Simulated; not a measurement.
# AlPO₄ (P3_121):H_i (+1), one setting at a time

How far must the settings be pushed before the highest mode of the displaced atoms of H_i (+1) in AlPO₄ (P3_121) settles, and what does each step cost?

Plane-wave PAW DFT at the zone centre of each supercell. After a relaxation a few atoms at the defect (those nearest to its light atom or its centre) are displaced, the others held, and the harmonic modes are solved. Times come from shared hosts of several kinds and count the displaced-atom runs alone. These are calculated values, not measurements.

Starting site of the defect: antibonding, by O. In the base set-up the atom that carries the highest mode (H) ends with O at 1.09, O at 1.46, P at 2.32, Al at 2.47, O at 2.50, P at 2.51 and O at 2.55 Å as nearest neighbours. The structures are local minima reached from one kind of start; other sites or distortions can lie lower, and none is compared here.

## (1) Size of the cell

Images of the defect overlap, and the zone centre samples the host's bands coarsely; both fade as cells grow, though unevenly, since the sampling depends on the cell's shape. All at LDA, 420 eV.

```
host atoms (repeat)  highest modes (cm⁻¹)   highest lies on  atoms displaced  wall time × threads  note
         54 (8.5 Å)      2193, 1328, 1028   H55, share 0.92                5             69 s × 4      
         72 (9.8 Å)      1977, 1347, 1186   H73, share 0.90                8          2.3 min × 4      
        108 (9.8 Å)      2121, 1339, 1185  H109, share 0.91                8          5.6 min × 4      
       162 (10.8 Å)      2150, 1335, 1190  H163, share 0.91                8           14 min × 4      
       216 (10.8 Å)      2180, 1334, 1188  H217, share 0.91                8           48 min × 4
```

Over cells of 54 to 216 atoms the highest mode of the displaced atoms lies between 1977 and 2193 cm⁻¹, ends at 2180 and is still moving by 30 cm⁻¹ between the last two steps. It doesn't move in one direction.

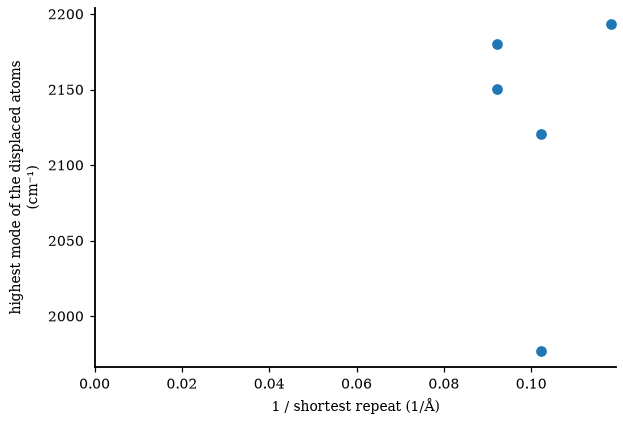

The highest mode of the displaced atoms against the inverse repeat of the cell.

## (2) Plane-wave cutoff

The host’s cell is kept, and all else is run anew at each cutoff; differences of energies settle sooner than total energies. 72 host atoms, LDA.

| cutoff (eV) | highest modes (cm⁻¹) | highest lies on | atoms displaced | wall time × threads | note |
| --- | --- | --- | --- | --- | --- |
| 420 | 1977, 1347, 1186 | H73, share 0.90 | 8 | 2.3 min × 4 |  |
| 520 | 1998, 1347, 1186 | H73, share 0.90 | 8 | 8 min × 4 |  |
| 700 | 1994, 1347, 1186 | H73, share 0.90 | 8 | 2.9 min × 4 |  |

Against the cutoff it is within about 10 cm⁻¹ of the last value from 520 eV on. The lowest cutoff compared, 420 eV, is off by 17 cm⁻¹.

## (3) Number of displaced atoms

A local mode needs only the atoms that take part in it. 72 host atoms, LDA.

| asked for | highest modes (cm⁻¹) | highest lies on | atoms displaced | wall time × threads | note |
| --- | --- | --- | --- | --- | --- |
| 1 | 1881, 1309, 1047 | H73, share 1.00 | 1 | 60 s × 4 |  |
| 2 | 1952, 1338, 1058 | H73, share 0.92 | 2 | 1.8 min × 4 |  |
| 4 | 1966, 1345, 1083 | H73, share 0.91 | 4 | 3.5 min × 4 |  |
| 8 | 1977, 1347, 1186 | H73, share 0.90 | 8 | 6.8 min × 4 |  |
| 14 | 1980, 1349, 1223 | H73, share 0.89 | 14 | 12 min × 4 |  |

Against the number of displaced atoms the highest mode is within about 10 cm⁻¹ of the last value from 8 atoms on. The lower modes can settle later.

## (4) Outcome

* highest mode of the displaced atoms, largest cell compared (216 atoms, LDA): 2180 cm⁻¹
* spread over the cutoffs: 21 cm⁻¹

Among the rows shown, the highest mode of the displaced atoms spans, largest first: the cell (size and shape) (216 cm⁻¹), the number of displaced atoms (100 cm⁻¹) and the cutoff (21 cm⁻¹). Each range rests on a few rows, one of which can set it, so near ranges are not ranked by this. Harmonic modes with the far atoms held. The modes aren't set against the host's spectrum here; a mode inside it is discrete only because the far atoms are held. The number of displaced atoms differs between some rows, which moves the lower modes more than the highest. 2 more set-ups of this series ran and are not shown (cutoff 280, cutoff 340): failed, did not pass the tests of state used here, repeated a row, stood alone in its kind, or finished and is held back. With them the ranges can be wider and the order can change.

Measured cost of this study's runs, whether or not they are used above, on shared hosts:

| run | level | formula | atoms | charge | k-mesh | cutoff | hardware | runs | wall time |
| --- | --- | --- | --- | --- | --- | --- | --- | --- | --- |
| SCF | LDA | AlPO4; Al12P12HO48 | 18 to 73 | 0 to +1 | 1×1×1 to 7×7×3 | 700 eV | 4 threads of AMD EPYC 9R45 (Zen 5) | 3 | 3.5 to 7.7 s each |
| relaxation of atoms | LDA | AlPO4; Al12P12HO48 | 18 to 73 | 0 to +1 | 1×1×1 to 2×2×1 | 700 eV | 4 threads of AMD EPYC 9R45 (Zen 5) | 4 | 1.7 to 74 s each |
| write-host-input (post-processing) | LDA | AlPO4 | 18 | 0 | – | – | 4 threads of AMD EPYC 9R45 (Zen 5) | 2 | 0.22 to 0.25 s each |
| SCF | LDA, spin-polarised | Al12P12HO48 | 73 | 0 | 1×1×1 | 700 eV | 4 threads of AMD EPYC 9R45 (Zen 5) | 1 | 13 s |
| SCF and bands | LDA | AlPO4 | 18 | 0 | 2×2×1 | 700 eV | 4 threads of AMD EPYC 9R45 (Zen 5) | 1 | 27 s |
| place-levels (post-processing) | LDA | Al12P12HO48 | 73 | 0 | – | – | 4 threads of AMD EPYC 9R45 (Zen 5) | 1 | 0.11 s |
| phonons of some atoms, from a saved state | LDA | Al12P12HO48 | 73 | +1 | 1×1×1 | 700 eV | 4 threads of AMD EPYC 9R45 (Zen 5) | 1 | 2.9 min |
| DFPT phonons | PBEsol | AlPO4 | 18 | 0 | 6×6×3 | 420 eV | 4 threads of Intel Xeon 6975P-C (Granite Rapids) | 1 | 3.9 min |
| cell relaxation | LDA | AlPO4 | 18 | 0 | 7×7×3 | 420 eV | 4 threads of Arm Neoverse N1 | 1 | 1.7 min |
| SCF | LDA | AlPO4; Al12P12HO48 | 18 to 73 | 0 to +1 | 1×1×1 to 7×7×3 | 420 eV | 4 threads of Arm Neoverse N1 | 3 | 7.9 to 18 s each |
| relaxation of atoms | LDA | AlPO4; Al12P12HO48 | 18 to 73 | 0 to +1 | 1×1×1 to 2×2×1 | 420 eV | 4 threads of Arm Neoverse N1 | 4 | 3.3 s to 2.8 min each |
| write-host-input (post-processing) | LDA | AlPO4 | 18 | 0 | – | – | 4 threads of Arm Neoverse N1 | 2 | 0.55 to 0.61 s each |
| SCF | LDA, spin-polarised | Al12P12HO48 | 73 | 0 | 1×1×1 | 420 eV | 4 threads of Arm Neoverse N1 | 1 | 32 s |
| SCF and bands | LDA | AlPO4 | 18 | 0 | 2×2×1 | 420 eV | 4 threads of Arm Neoverse N1 | 1 | 85 s |
| place-levels (post-processing) | LDA | Al12P12HO48 | 73 | 0 | – | – | 4 threads of Arm Neoverse N1 | 1 | 0.23 s |
| DFPT phonons | LDA | AlPO4 | 18 | 0 | 5×5×2 | 420 eV | 4 threads of Arm Neoverse N1 | 1 | 6.9 min |
| phonons of some atoms, from a saved state | LDA | Al12P12HO48 | 73 | +1 | 1×1×1 | 420 eV | 4 threads of Arm Neoverse N1 | 5 | 60 s to 12 min each |
| SCF | LDA | AlPO4; Al12P12HO48 | 18 to 73 | 0 to +1 | 1×1×1 to 7×7×3 | 520 eV | 4 threads of AMD EPYC 7R43 (Zen 3) | 4 | 12 to 24 s each |
| relaxation of atoms | LDA | AlPO4; Al12P12HO48 | various | 0 to +1 | 1×1×1 | 520 eV | 4 threads of AMD EPYC 7R43 (Zen 3) | 4 | 31 s to 3.6 min each |
| write-host-input (post-processing) | LDA | AlPO4 | 18 | 0 | – | – | 4 threads of AMD EPYC 7R43 (Zen 3) | 2 | 0.52 to 0.68 s each |
| SCF | LDA, spin-polarised | Al12P12HO48 | 73 | 0 | 1×1×1 | 520 eV | 4 threads of AMD EPYC 7R43 (Zen 3) | 1 | 42 s |
| SCF and bands | LDA | AlPO4 | 18 | 0 | 7×7×3 | 520 eV | 4 threads of AMD EPYC 7R43 (Zen 3) | 1 | 1.9 min |
| place-levels (post-processing) | LDA | Al12P12HO48 | 73 | 0 | – | – | 4 threads of AMD EPYC 7R43 (Zen 3) | 1 | 0.42 s |
| phonons of some atoms, from a saved state | LDA | Al12P12HO48 | 73 | +1 | 1×1×1 | 520 eV | 4 threads of AMD EPYC 7R43 (Zen 3) | 1 | 8 min |
| SCF | LDA | AlPO4; Al36P36HO144 | 18 to 217 | 0 to +1 | 1×1×1 to 7×7×3 | 420 eV | 4 threads of Arm Neoverse V2 | 4 | 5.3 s to 1.9 min each |
| relaxation of atoms | LDA | AlPO4; Al36P36HO144 | 108 to 217 | 0 to +1 | 1×1×1 to 1×2×1 | 420 eV | 4 threads of Arm Neoverse V2 | 4 | 50 s to 18 min each |
| write-host-input (post-processing) | LDA | AlPO4 | 18 | 0 | – | – | 4 threads of Arm Neoverse V2 | 2 | 0.42 to 0.44 s each |
| SCF | LDA, spin-polarised | Al36P36HO144 | 217 | 0 | 1×1×1 | 420 eV | 4 threads of Arm Neoverse V2 | 1 | 3.6 min |
| SCF and bands | LDA | AlPO4 | 18 | 0 | 7×7×3 | 420 eV | 4 threads of Arm Neoverse V2 | 1 | 50 s |
| place-levels (post-processing) | LDA | Al36P36HO144 | 217 | 0 | – | – | 4 threads of Arm Neoverse V2 | 1 | 0.28 s |
| DFPT phonons | LDA | AlPO4 | 18 | 0 | 5×5×2 | 420 eV | 4 threads of Arm Neoverse V2 | 1 | 3.4 min |
| phonons of some atoms, from a saved state | LDA | Al36P36HO144 | 217 | +1 | 1×1×1 | 420 eV | 4 threads of Arm Neoverse V2 | 1 | 48 min |
| SCF | LDA | AlPO4; Al27P27HO108; Al12P12HO48 | 18 to 163 | 0 to +1 | 1×1×1 to 7×7×3 | 420 eV | 4 threads of Intel Xeon Platinum 8488C (Sapphire Rapids) | 5 | 3.7 to 41 s each |
| relaxation of atoms | LDA | AlPO4; Al27P27HO108; Al12P12HO48 | various | 0 to +1 | 1×1×1 to 2×2×1 | 420 eV | 4 threads of Intel Xeon Platinum 8488C (Sapphire Rapids) | 6 | 1.5 s to 6.1 min each |
| SCF | LDA, spin-polarised | Al27P27HO108; Al12P12HO48 | 73 to 163 | 0 | 1×1×1 | 420 eV | 4 threads of Intel Xeon Platinum 8488C (Sapphire Rapids) | 2 | 12 to 85 s each |
| write-host-input (post-processing) | LDA | AlPO4 | 18 | 0 | – | – | 4 threads of Intel Xeon Platinum 8488C (Sapphire Rapids) | 3 | 0.31 to 0.43 s each |
| SCF and bands | LDA | AlPO4 | 18 | 0 | 2×2×1 to 7×7×3 | 420 eV | 4 threads of Intel Xeon Platinum 8488C (Sapphire Rapids) | 2 | 25 to 36 s each |
| place-levels (post-processing) | LDA | Al27P27HO108; Al12P12HO48 | 73 to 163 | 0 | – | – | 4 threads of Intel Xeon Platinum 8488C (Sapphire Rapids) | 2 | 0.13 to 0.27 s each |
| phonons of some atoms, from a saved state | LDA | Al27P27HO108; Al12P12HO48 | 73 to 163 | +1 | 1×1×1 | 420 eV | 4 threads of Intel Xeon Platinum 8488C (Sapphire Rapids) | 2 | 2.3 to 14 min each |
| SCF | LDA | AlPO4; Al9P9HO36 | 18 to 55 | 0 to +1 | 1×1×1 to 7×7×3 | 420 eV | 4 threads of Intel Xeon Platinum 8259CL at 2.50GHz (Skylake/Cascade Lake) | 4 | 2.7 to 5.5 s each |
| relaxation of atoms | LDA | AlPO4; Al9P9HO36 | 54 to 55 | 0 to +1 | 1×1×1 | 420 eV | 4 threads of Intel Xeon Platinum 8259CL at 2.50GHz (Skylake/Cascade Lake) | 4 | 9.8 to 62 s each |
| write-host-input (post-processing) | LDA | AlPO4 | 18 | 0 | – | – | 4 threads of Intel Xeon Platinum 8259CL at 2.50GHz (Skylake/Cascade Lake) | 2 | 0.48 to 0.56 s each |
| SCF | LDA, spin-polarised | Al9P9HO36 | 55 | 0 | 1×1×1 | 420 eV | 4 threads of Intel Xeon Platinum 8259CL at 2.50GHz (Skylake/Cascade Lake) | 1 | 9 s |
| SCF and bands | LDA | AlPO4 | 18 | 0 | 7×7×3 | 420 eV | 4 threads of Intel Xeon Platinum 8259CL at 2.50GHz (Skylake/Cascade Lake) | 1 | 39 s |
| place-levels (post-processing) | LDA | Al9P9HO36 | 55 | 0 | – | – | 4 threads of Intel Xeon Platinum 8259CL at 2.50GHz (Skylake/Cascade Lake) | 1 | 0.22 s |
| phonons of some atoms, from a saved state | LDA | Al9P9HO36 | 55 | +1 | 1×1×1 | 420 eV | 4 threads of Intel Xeon Platinum 8259CL at 2.50GHz (Skylake/Cascade Lake) | 1 | 69 s |
| SCF | LDA | AlPO4; Al18P18HO72 | 18 to 109 | 0 to +1 | 1×1×1 to 7×7×3 | 420 eV | 4 threads of AMD EPYC 9R14 (Zen 4) | 4 | 3.4 to 17 s each |
| relaxation of atoms | LDA | AlPO4; Al18P18HO72 | 54 to 109 | 0 to +1 | 1×1×1 to 2×1×1 | 420 eV | 4 threads of AMD EPYC 9R14 (Zen 4) | 4 | 7.5 s to 2.3 min each |
| write-host-input (post-processing) | LDA | AlPO4 | 18 | 0 | – | – | 4 threads of AMD EPYC 9R14 (Zen 4) | 2 | 0.33 to 0.39 s each |
| SCF | LDA, spin-polarised | Al18P18HO72 | 109 | 0 | 1×1×1 | 420 eV | 4 threads of AMD EPYC 9R14 (Zen 4) | 1 | 27 s |
| SCF and bands | LDA | AlPO4 | 18 | 0 | 7×7×3 | 420 eV | 4 threads of AMD EPYC 9R14 (Zen 4) | 1 | 32 s |
| place-levels (post-processing) | LDA | Al18P18HO72 | 109 | 0 | – | – | 4 threads of AMD EPYC 9R14 (Zen 4) | 1 | 0.19 s |
| phonons of some atoms, from a saved state | LDA | Al18P18HO72 | 109 | +1 | 1×1×1 | 420 eV | 4 threads of AMD EPYC 9R14 (Zen 4) | 1 | 5.6 min |
| DFPT phonons | LDA | AlPO4 | 18 | 0 | 5×5×2 | 420 eV | 4 threads of Intel Xeon Platinum 8488C (Sapphire Rapids) | 1 | 2.3 min |

Each time is that of one step. Some steps read the files of earlier runs, which need not all be listed here.

[Logs are printed without paths, hosts, clocks, repeated set-up lines and the standing remarks that a program may print on its own settings, such as how far it seeks lower states.]

[Hosts, paths, dates, database ids (printed as entryN), source tags and the programs' standing remarks are cut or masked in the printed files.]
